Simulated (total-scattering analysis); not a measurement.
# Simulated diffraction from a liquid mixture of acetonitrile and H₂O

The sample is a liquid mixture of acetonitrile and H₂O at 380 K, 690 atoms in a periodic box. The method: classical molecular dynamics, MMFF94 bonds, angles, torsions, charges and radii (Halgren, J. Comput. Chem. 17, 490 (1996)) in harmonic and 12-6 forms; SPC/E water (Berendsen, Grigera and Straatsma, J. Phys. Chem. 91, 6269 (1987)). The density is 0.89 g/cm³, the mean pressure 0.2 GPa at fixed volume. All curves are averages over 8.4 ps.

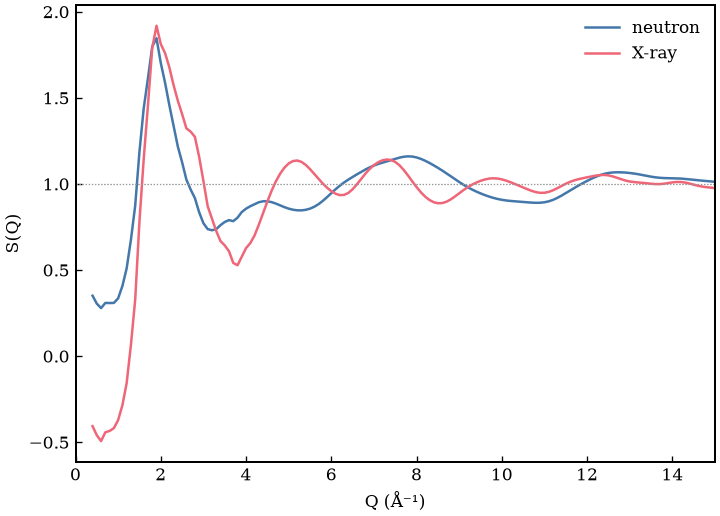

The X-ray curve is highest at Q = 1.89 Å⁻¹ (S ≈ 1.9), the neutron curve at 1.87 Å⁻¹ (S ≈ 1.9). The two differ because they weigh the pairs of atoms differently: O–O counts for 22 % with X-rays (at Q = 0, by the numbers of electrons) and 3 % with neutrons, H–H for 3 % and 36 %. For neutrons all hydrogen is taken as deuterium. The first clear peak of the X-ray curve, at 1.89 Å⁻¹, stands for a repeat length of 2π/Q = 3.32 Å. S(Q) may fall below zero in this (Faber–Ziman) form, because a smooth part from the difference between the atoms, ⟨f²⟩ − ⟨f⟩², is taken off first.

Run time: 96 s on 1 thread of Arm Neoverse V2, shared host (LAMMPS, dynamics of 48300 steps in all, H83C18N9O28, 690 atoms).

[The MMFF94 radii named for the starting cell were scaled by 0.96; in molecules described by MMFF94, hydrogen bound to N, O or S took a small fixed 12-6 site in their place.]
